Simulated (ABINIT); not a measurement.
# Bands of Sr₃BiN along high-symmetry lines

Sr₃BiN in the cubic space group Pm3̄m, a = 5.235 Å. These bands were taken from an LDA calculation by ABINIT (a plane-wave cutoff of 980 eV). Dots are the computed points. Zero is the top of the valence band.

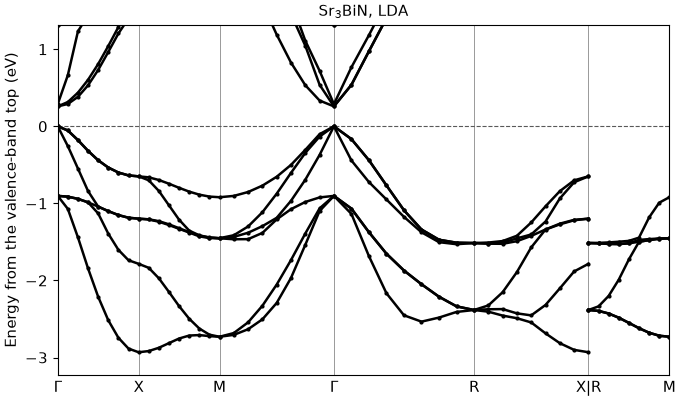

Both band edges lie at Γ on this path. The gap is 0.26 eV and direct on this path, to within 0.01 eV. The top valence bands (6 of them) reach down to −2.9 eV. The run leaves out spin–orbit coupling, which for Bi splits and shifts bands noticeably. The run says nothing on whether this crystal structure is the stable one.

| point | highest filled (eV) | lowest empty (eV) | difference (eV) |
| --- | --- | --- | --- |
| Γ | 0.00 | 0.26 | 0.26 |
| X | −0.65 | 1.48 | 2.13 |
| M | −0.92 | 1.99 | 2.91 |
| R | −1.51 | 1.82 | 3.33 |

Some of these levels lie outside the frame of the plot.

Wall times in the study that this comes from, which may hold more runs than are used here (ABINIT, LDA, Sr3BiN, 5 atoms, cutoff 36 Ha), all on 8 MPI ranks of Arm Neoverse V1, shared host:

| run | k-mesh | wall time |
| --- | --- | --- |
| SCF | 4×4×4 | 39 s |
| bands | – | 52 s |

Each time is that of one step. Some steps read the files of earlier runs, which need not all be listed here.
